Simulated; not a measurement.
# CHSi (doublet): one geometry, many settings at scale of all distances = 1.747

What do other methods and options give for CHSi (doublet) at this geometry, and how long do they take?

Computed with an electronic-structure code, Gaussian basis. Level: the settings change from run to run.

24 further runs of the same task are left out: 2 for a known fault of the program, 18 that didn't finish, 4 set aside as unsound or not needed.

## (1) What is computed

The geometry derives from a PBE0/def2-TZVP stationary point (not a proven minimum). All distances are scaled together.

3 atoms, charge 0, spin multiplicity 2.

Atoms are counted from 1 here; the program's logs count them from 0.

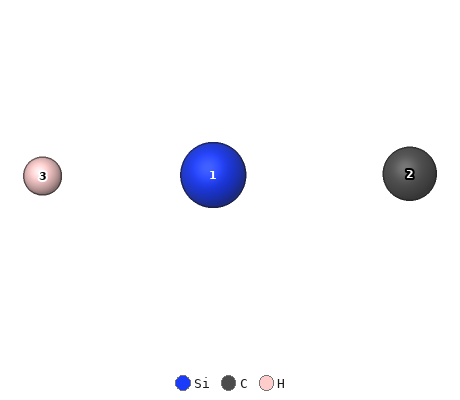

The structure; silicon blue, carbon dark grey, hydrogen pink; atoms are numbered from 1 in the order of the file.

## (2) NEVPT2(3,8)/6-31G

Input file in.yaml:

```yaml
crystal:
  periodic: [false, false, false]
  atoms:
    - {symbol: Si, position_ang: [0.000000, 0.000000, 0.132037]}
    - {symbol: C, position_ang: [0.000000, 0.000000, -2.883757]}
    - {symbol: H, position_ang: [0.000000, 0.000000, 2.751721]}
basis:
  gaussian: {orbitals: 6-31G}
magnetization: {spin_polarized: false, initial_magnetization: 1}
hamiltonian: {pseudopotentials: {relativity: none}}
correlation: {method: sc_nevpt2, electrons: outside_noble_gas, active_space: {window: {electrons: 3, orbitals: 8}}}
output: {forces: true}
```

Run with:

```console
dft run in.yaml --threads 1 --pin off --events-out ev --progress --plain --max-ram 2393MiB
```

What it wrote:

```text
Functional definition: HF
  name "HF"
  cite "Fock, Z. Phys. 61, 126 (1930) doi:10.1007/BF01340294"
  parent pbe
  exchange = exact_x
  correlation = 0
299 factors; integrals over basis functions are off by at most 1.3e-4 eV
mean field evaluation 1: about -8891.6790 eV, gradient 1.2e1 eV
mean field evaluation 2: about -8891.6962 eV, gradient 1.2e1 eV
mean field evaluation 4: about -8893.2933 eV, gradient 5.5e0 eV
mean field evaluation 8: about -8893.0653 eV, gradient 3.8e0 eV
mean field evaluation 16: about -8894.8451 eV, gradient 1.0e-3 eV
mean field evaluation 32: about -8895.0496 eV, gradient 7.6e-1 eV
mean field evaluation 64: about -8895.0622 eV, gradient 9.5e-2 eV
mean field evaluation 96: about -8894.9263 eV, gradient 1.7e-4 eV
mean field evaluation 128: about -8894.9264 eV, gradient 3.3e-3 eV
mean field evaluation 160: about -8893.9615 eV, gradient 1.2e0 eV
mean field evaluation 192: about -8894.9203 eV, gradient 1.1e0 eV
mean field evaluation 224: about -8895.0637 eV, gradient 8.4e-2 eV
mean field evaluation 256: about -8894.3357 eV, gradient 4.0e-4 eV
mean field evaluation 288: about -8891.3605 eV, gradient 1.3e1 eV
mean field evaluation 320: about -8894.9235 eV, gradient 7.2e-1 eV
mean field evaluation 352: about -8893.0450 eV, gradient 3.9e0 eV
mean field evaluation 384: about -8894.9016 eV, gradient 7.2e-1 eV
mean field -8895.06412384 eV, -326.8875772600 hartree, gradient 1.5e-6 eV, S^2 0.750000; 24 other end points of the search recorded, 0 dependent functions left out
reference -8895.06412384 eV, -326.8875772600 hartree; 11, 10 occupied and 13, 14 virtual orbitals, 299 factors
state -8897.51871747 eV, -326.9777819123 hartree
state -8897.51871747 eV, -326.9777819123 hartree; corrected -8899.26928704 eV, -327.0421141575 hartree
state -8896.60751059 eV, -326.9442956772 hartree
state -8896.60751059 eV, -326.9442956772 hartree; corrected -8898.02848457 eV, -326.9965155077 hartree
state -8897.51871747 eV, -326.9777819123 hartree; corrected -8899.26928704 eV, -327.0421141575 hartree
the orbitals are reached from a further start. From the first start the search ends at -8896.60750337 eV, -326.9442954115 hartree
WARN: 1 active orbitals are nearly empty or full. The corrections depend on them more than the energy does, and are more stable in an active space without them
the calculation of the forces begins
Total energy: -8899.26928704 eV, -327.0421141575 hartree
Atom 0 at     0.000000     0.000000     0.132037 Å, force     0.000000     0.000000     2.158435 eV/Å
Atom 1 at     0.000000     0.000000    -2.883757 Å, force     0.000000    -0.000000     0.201739 eV/Å
Atom 2 at     0.000000     0.000000     2.751721 Å, force    -0.000000    -0.000000    -2.360174 eV/Å
Dipole moment:    -0.000000    -0.000000    -0.261609 e Å
```

Wall time 11 s (1 thread of Arm Neoverse V1, shared host).

From the report: 154 determinants; active occupations 1.18, 1.00, 0.82, 0.00, 0.00, 0.00, 0.00, 0.00. The report marks this result as in doubt.

## (3) MP2 on UHF/6-31G

Input file in.yaml:

```yaml
crystal:
  periodic: [false, false, false]
  atoms:
    - {symbol: Si, position_ang: [0.000000, 0.000000, 0.132037]}
    - {symbol: C, position_ang: [0.000000, 0.000000, -2.883757]}
    - {symbol: H, position_ang: [0.000000, 0.000000, 2.751721]}
basis:
  gaussian: {orbitals: 6-31G}
magnetization: {spin_polarized: true, initial_magnetization: 1}
correlation: {method: mp2, electrons: outside_noble_gas}
accuracy: high
```

The command is unchanged.

What it wrote:

```text
Functional definition: HF
  name "HF"
  cite "Fock, Z. Phys. 61, 126 (1930) doi:10.1007/BF01340294"
  parent pbe
  exchange = exact_x
  correlation = 0
504 factors; integrals over basis functions are off by at most 2.8e-9 eV
mean field evaluation 1: about -8891.8645 eV, gradient 8.2e0 eV
mean field evaluation 2: about -8891.8659 eV, gradient 8.2e0 eV
mean field evaluation 4: about -8893.1943 eV, gradient 1.5e0 eV
mean field evaluation 8: about -8893.1802 eV, gradient 4.3e-1 eV
mean field evaluation 16: about -8895.9151 eV, gradient 6.6e-5 eV
mean field evaluation 32: about -8897.5909 eV, gradient 5.7e0 eV
mean field evaluation 64: about -8898.4198 eV, gradient 2.1e-7 eV
mean field evaluation 96: about -8898.3737 eV, gradient 1.4e-1 eV
mean field evaluation 128: about -8897.5325 eV, gradient 4.6e-5 eV
mean field evaluation 160: about -8897.6239 eV, gradient 8.6e-9 eV
mean field evaluation 192: about -8898.1985 eV, gradient 1.7e-8 eV
mean field evaluation 224: about -8895.1656 eV, gradient 1.1e1 eV
mean field evaluation 256: about -8898.3420 eV, gradient 1.4e-1 eV
mean field evaluation 288: about -8898.4043 eV, gradient 2.4e-1 eV
mean field evaluation 320: about -8897.6631 eV, gradient 5.9e-4 eV
mean field evaluation 352: about -8897.8180 eV, gradient 3.8e-3 eV
mean field evaluation 384: about -8897.5476 eV, gradient 1.1e-1 eV
mean field evaluation 416: about -8895.8499 eV, gradient 1.8e0 eV
mean field evaluation 448: about -8898.4190 eV, gradient 5.8e-2 eV
mean field evaluation 480: about -8898.4198 eV, gradient 2.0e-8 eV
mean field evaluation 512: about -8898.3309 eV, gradient 1.6e-8 eV
mean field evaluation 544: about -8897.4844 eV, gradient 1.7e0 eV
mean field evaluation 576: about -8898.3667 eV, gradient 1.4e-8 eV
mean field evaluation 608: about -8893.1720 eV, gradient 7.9e-8 eV
mean field -8898.41980216 eV, -327.0108961638 hartree, gradient 1.8e-8 eV, S^2 2.531959; 44 other end points of the search recorded, 0 dependent functions left out
6 core orbitals not correlated: weight in the atoms' cores, before any rotation towards them, 1.000 or more for the frozen orbitals, at most 0.000 for the correlated occupied ones
reference -8898.41980216 eV, -327.0108961638 hartree; 5, 4 occupied and 13, 14 virtual orbitals, 504 factors
second order -1.19449355 eV of doubles, -0.00000000 eV of singles
Total energy: -8899.61429571 eV, -327.0547929923 hartree
```

Wall time 2.5 s (1 thread of Arm Neoverse V1, shared host).

From the report: ⟨S²⟩ of the determinant 2.532 (pure doublet: 0.75). The determinant is far from a pure spin state, so its energy mixes those of several spin states (harmless only where they are near-degenerate, as at dissociation).

## (4) CISD/6-31G

Input file in.yaml:

```yaml
crystal:
  periodic: [false, false, false]
  atoms:
    - {symbol: Si, position_ang: [0.000000, 0.000000, 0.132037]}
    - {symbol: C, position_ang: [0.000000, 0.000000, -2.883757]}
    - {symbol: H, position_ang: [0.000000, 0.000000, 2.751721]}
basis:
  gaussian: {orbitals: 6-31G}
magnetization: {spin_polarized: false, initial_magnetization: 1}
correlation: {active_space: {ras: {orbitals: [4, 1, 13], electrons: 9, max_holes: 2, max_particles: 2}, fixed_orbitals: true}}
scf: {lower_state_search: off}
```

The command is unchanged.

What it wrote:

```text
Functional definition: HF
  name "HF"
  cite "Fock, Z. Phys. 61, 126 (1930) doi:10.1007/BF01340294"
  parent pbe
  exchange = exact_x
  correlation = 0
these checks for a lower state are left out or cut short: stability, starts, cluster_reference, orbital_swaps, neighbouring_geometries, increment
299 factors; integrals over basis functions are off by at most 1.3e-4 eV
mean field evaluation 1: about -8891.6790 eV, gradient 1.2e1 eV
mean field evaluation 2: about -8891.6962 eV, gradient 1.2e1 eV
mean field evaluation 4: about -8893.2933 eV, gradient 5.5e0 eV
mean field evaluation 8: about -8893.0653 eV, gradient 3.8e0 eV
mean field evaluation 16: about -8894.8451 eV, gradient 1.0e-3 eV
mean field -8894.84514024 eV, -326.8795297612 hartree, gradient 5.7e-7 eV, S^2 0.750000; 0 other end points of the search recorded, 0 dependent functions left out
reference -8894.84514024 eV, -326.8795297612 hartree; 11, 10 occupied and 13, 14 virtual orbitals, 299 factors
state -8898.12123741 eV, -326.9999241116 hartree
Total energy: -8898.12123741 eV, -326.9999241116 hartree
Checks for a lower state left out: stability, starts, cluster_reference, orbital_swaps, neighbouring_geometries, increment
```

Wall time 0.63 s (1 thread of Arm Neoverse V1, shared host).

From the report: 2,372 determinants.

## (5) FCI states/STO-3G

Input file in.yaml:

```yaml
crystal:
  periodic: [false, false, false]
  atoms:
    - {symbol: Si, position_ang: [0.000000, 0.000000, 0.132037]}
    - {symbol: C, position_ang: [0.000000, 0.000000, -2.883757]}
    - {symbol: H, position_ang: [0.000000, 0.000000, 2.751721]}
basis:
  gaussian: {orbitals: STO-3G}
magnetization: {spin_polarized: false, initial_magnetization: 1}
correlation: {active_space: {window: {electrons: 9, orbitals: 9}, states: [{multiplicity: 2, weights: [1, 1, 1, 1]}], fixed_orbitals: true}}
```

Same command.

What it wrote:

```text
Functional definition: HF
  name "HF"
  cite "Fock, Z. Phys. 61, 126 (1930) doi:10.1007/BF01340294"
  parent pbe
  exchange = exact_x
  correlation = 0
224 factors; integrals over basis functions are off by at most 3.2e-8 eV
mean field evaluation 1: about -8781.1170 eV, gradient 1.7e1 eV
mean field evaluation 2: about -8781.1362 eV, gradient 1.7e1 eV
mean field evaluation 4: about -8783.2750 eV, gradient 1.2e1 eV
mean field evaluation 8: about -8786.2772 eV, gradient 1.3e1 eV
mean field evaluation 16: about -8787.8402 eV, gradient 9.4e-7 eV
mean field evaluation 32: about -8787.9759 eV, gradient 6.6e-1 eV
mean field evaluation 64: about -8785.3046 eV, gradient 3.7e-2 eV
mean field evaluation 96: about -8785.6197 eV, gradient 4.2e0 eV
mean field evaluation 128: about -8787.5219 eV, gradient 2.5e0 eV
mean field evaluation 160: about -8787.9950 eV, gradient 7.1e-2 eV
mean field evaluation 192: about -8787.8442 eV, gradient 7.2e-1 eV
mean field evaluation 224: about -8788.2592 eV, gradient 6.7e-2 eV
mean field evaluation 256: about -8787.9443 eV, gradient 8.9e-1 eV
mean field evaluation 288: about -8787.6864 eV, gradient 4.0e-2 eV
mean field -8788.26129305 eV, -322.9626456220 hartree, gradient 1.4e-6 eV, S^2 0.750000; 31 other end points of the search recorded, 0 dependent functions left out
reference -8788.26129305 eV, -322.9626456220 hartree; 11, 10 occupied and 4, 5 virtual orbitals, 224 factors
state -8794.54895732 eV, -323.1937130223 hartree
state -8794.54894201 eV, -323.1937124597 hartree
state -8794.44468841 eV, -323.1898812103 hartree
state -8794.43980134 eV, -323.1897016139 hartree
Total energy: -8794.49559727 eV, -323.1917520765 hartree
```

It took 2.3 s on 1 thread of Arm Neoverse V1, shared host.

(Part 1 of 2 ends here.)
